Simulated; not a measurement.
# The two refractive indices of BaTiO₃

BaTiO₃, tetragonal, space group P4mm (No. 99), a = 4.000 Å and c = 4.018 Å. The run used LDA, from independent transitions between the bands, on a mesh of 6 × 6 × 6 k-points.

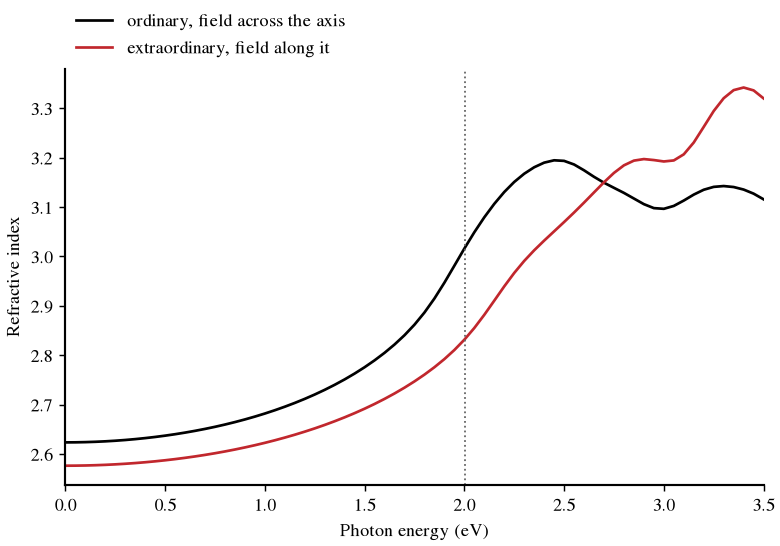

| photon energy (eV) | ordinary | extraordinary | difference |
| --- | --- | --- | --- |
| 0 | 2.623 | 2.576 | −0.047 |
| 1 | 2.682 | 2.623 | −0.059 |

In this calculation the crystal is optically negative below the gap: light polarised along the optic axis sees the lower index, and the difference far below the gap is −0.047. At 1.9 eV, just below the smallest vertical gap on the mesh of 2.00 eV, it is −0.155. The dotted line marks that gap. The run leaves out local fields, which act differently on the two directions, so the difference may come out otherwise with them.

Small bumps, above all near the onset, can be left over from the k-mesh. Excitons, which would raise the index near the gap, are left out. The smallest gap of all, 1.75 eV on the mesh, is indirect; the weak absorption that sets in there needs phonons and is missing here. Since LDA tends to underestimate gaps, a measured index is probably lower.

Measured cost: 19 s on 4 threads of Intel Xeon Platinum 8559C (Emerald Rapids), shared host (SCF and optical response, LDA, BaTiO3, 5 atoms, k-mesh 6×6×6, cutoff 420 eV, dense mesh 6×6×6).
